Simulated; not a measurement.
# Run report: CH₅N, single-point calculation

System: CH₅N.
Method: RKS CAM-B3LYP-D4/def2-TZVPP.

The geometry comes from this level: PBE0-D4/def2-TZVP.

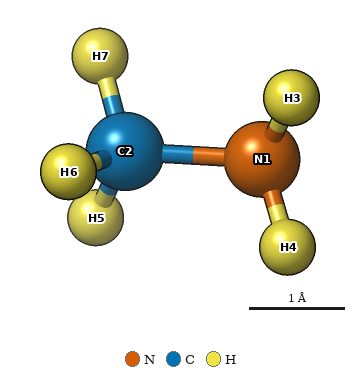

Figure 1. The input geometry (ball-and-stick view, seen at a tilt; atoms are numbered from 1 in the order of the input).

### The input
```yaml
crystal:
  periodic: [false, false, false]
  atoms:
    - {symbol: N, position_ang: [0.743474, 0.038724, -0.253774]}
    - {symbol: C, position_ang: [1.796155, -0.930579, -0.001823]}
    - {symbol: H, position_ang: [1.117535, 0.978916, -0.255396]}
    - {symbol: H, position_ang: [0.330571, -0.112319, -1.165143]}
    - {symbol: H, position_ang: [1.368381, -1.935684, 0.006780]}
    - {symbol: H, position_ang: [2.624801, -0.925209, -0.725054]}
    - {symbol: H, position_ang: [2.219091, -0.756213, 0.990150]}
basis:
  gaussian: {orbitals: def2-TZVPP}
hamiltonian: {xc: {name: CAM-B3LYP}, dispersion: d4}
```

Machine: 4 threads of Arm Neoverse V2, 23 GiB of memory available, shared host.

Launched with:
```bash
dft run in.yaml --threads 4 --pin off --events-out ev --progress --plain --max-ram 9574MiB
```

### Output
```
Functional definition: CAM-B3LYP
  name "CAM-B3LYP"
  cite "Yanai, Tew & Handy, Chem. Phys. Lett. 393, 51 (2004) doi:10.1016/j.cplett.2004.06.011"
  cite "Iikura, Tsuneda, Yanai & Hirao, J. Chem. Phys. 115, 3540 (2001) doi:10.1063/1.1383587"
  cite "Becke, Phys. Rev. A 38, 3098 (1988) doi:10.1103/PhysRevA.38.3098"
  cite "Lee, Yang & Parr, Phys. Rev. B 37, 785 (1988) doi:10.1103/PhysRevB.37.785"
  cite "Vosko, Wilk & Nusair, Can. J. Phys. 58, 1200 (1980) doi:10.1139/p80-159"
  parameter alpha = 0.19
  parameter beta = 0.46
  parameter omega = 0.33/bohr
  parameter ac = 0.81
  # Exact exchange under (alpha + beta erf(omega r))/r, Becke's under what is left of 1/r.
  exchange = (1 - alpha - beta)*b88_x + beta*b88_x_sr(omega) + alpha*exact_x + beta*exact_x_lr(omega)
  correlation = (1 - ac)*vwn5_c + ac*lyp_c
630 factors; their error is unknown
183 factors; integrals over basis functions are off by at most 1.2e-5 eV
mean field evaluation 1: about -2602.9624 eV, gradient 5.1e1 eV
mean field evaluation 2: about -2602.1511 eV, gradient 5.4e1 eV
mean field evaluation 4: about -2608.1494 eV, gradient 1.7e0 eV
mean field evaluation 8: about -2608.1548 eV, gradient 3.1e-2 eV
mean field evaluation 16: about -2608.1470 eV, gradient 4.6e-5 eV
mean field -2608.14697518 eV, -95.8476334722 hartree, gradient 4.6e-5 eV, S^2 0.000000; 0 other end points of the search recorded, 0 dependent functions left out
reference -2608.14707479 eV, -95.8476371331 hartree; 9, 9 occupied and 123, 123 virtual orbitals, 630 factors
Total energy: -2608.19166874 eV, -95.8492759303 hartree
```

### Summary

| quantity | value |
| --- | --- |
| outcome | converged |
| total energy | −2608.1917 eV |
| mean-field energy | −2608.1471 eV |
| dispersion energy | −0.0446 eV |
| SCF solution under orbital rotations | stable |
| wall time | 0.55 s (CPU time 1.8 s) |
| peak memory | 0.54 GiB |
